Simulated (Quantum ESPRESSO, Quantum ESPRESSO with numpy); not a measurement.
# BAs: pressure against V/V0, fitted and tested on a withheld row

System: BAs, 1 B and 1 As in the cell, space group F-43m. Cell as run: a = 3.380, b = 3.380, c = 3.380 Å, angles 60.0, 60.0, 60.0°, 2 atoms. From the study “BAs: band edges against volume”.

Method: DFT PBEsol, scalar-relativistic, plane waves, GBRV ultrasoft pseudopotentials (Quantum ESPRESSO 7.5). Settings shared by all rows: cutoff 40 Ry, 8×8×8 k-mesh. A parabola through the 5 volumes nearest rest with the conduction minimum at Γ–X gives dE_g/dlnV = 1.01 eV at V/V0 = 1, and the pressures give a bulk modulus of 141 GPa there, so the gap moves by -7 meV/GPa. Semilocal functionals usually give gaps that are too small, and light masses that are too light along with them. Spin–orbit coupling is left out, which can shift and split bands of the heavier elements.

Symmetry fixes shape and sites; hole masses are thermal values and scatter by a few per cent.

Results; the value marked ? is withheld:

```tsv
V/V0	pressure (GPa)
0.88	23.39
0.91	16.13
0.94	9.91
0.96	?
0.98	2.97
1	0.00
1.02	-2.68
1.04	-5.10
1.06	-7.28
```

What pressure should the row at V/V0 = 0.96 hold? Fit a suitable law to the other rows.

**Law.** The bulk modulus is B = −dP/d ln V, and it changes with volume, so the pressure is fitted as a parabola in u = ln(V/0.98). In symbols, P = c0 + c1 u + c2 u², with pressure in GPa.

**Fit.** Least squares on 8 rows gives c0 = 2.9554, c1 = -154.853 and c2 = 320.466.

```tsv
V/V0	u	computed	fit	computed − fit
0.88	-0.10763	23.39	23.335	0.055
0.91	-0.074108	16.13	16.191	-0.061
0.94	-0.041673	9.91	9.965	-0.055
0.98	0	2.97	2.955	0.015
1	0.020203	0.00	-0.042	0.042
1.02	0.040005	-2.68	-2.727	0.047
1.04	0.059423	-5.10	-5.115	0.015
1.06	0.078472	-7.28	-7.223	-0.057
```

At V = 0.98, where u = 0, the slope gives B = −dP/d ln V = 155 GPa. The fit crosses zero pressure at u = 0.0199, V = 0.9997.

**Prediction.** At V/V0 = 0.96, u = -0.020619, so the law predicts 6.285 GPa. The computed value is 6.26 GPa, 0.025 below the prediction (0.4 % of it). The row lies between fitted rows, so this is an interpolation. The miss is smaller than the rms residual of the fit, 0.047.

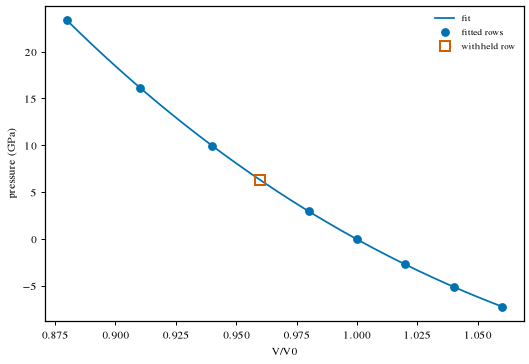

The rows, the fitted law and the withheld row.

Measured cost of this study's runs, whether or not they are used above (Quantum ESPRESSO's pw.x, PBEsol, BAs, 2 atoms, cutoff 40 Ry), all on 3 MPI ranks of Intel Xeon at 2.80GHz (Skylake/Cascade Lake), shared host:

| run | k-mesh | dense mesh | runs | wall time |
| --- | --- | --- | --- | --- |
| SCF | 6×6×6 | – | 1 | 2.1 s |
| cell relaxation | 8×8×8 | – | 1 | 6.8 s |
| SCF | 8×8×8 | – | 10 | 2.5 to 4.2 s each |
| states at fixed density | 16×16×16 | 16×16×16 | 9 | 6.8 to 17 s each |
| bands at fixed density | – | – | 31 | 2.3 to 15 s each |

Each time is that of one step. Some steps read the files of earlier runs, which need not all be listed here.

[Launcher and loader lines and one remark on files are left out of these logs.]

[Logs are printed without paths, hosts, clocks, repeated set-up lines and the standing remarks that a program may print on its own settings, such as how far it seeks lower states.]

[Hosts, paths, dates, database ids (printed as entryN), source tags and the programs' standing remarks are cut or masked in the printed files.]
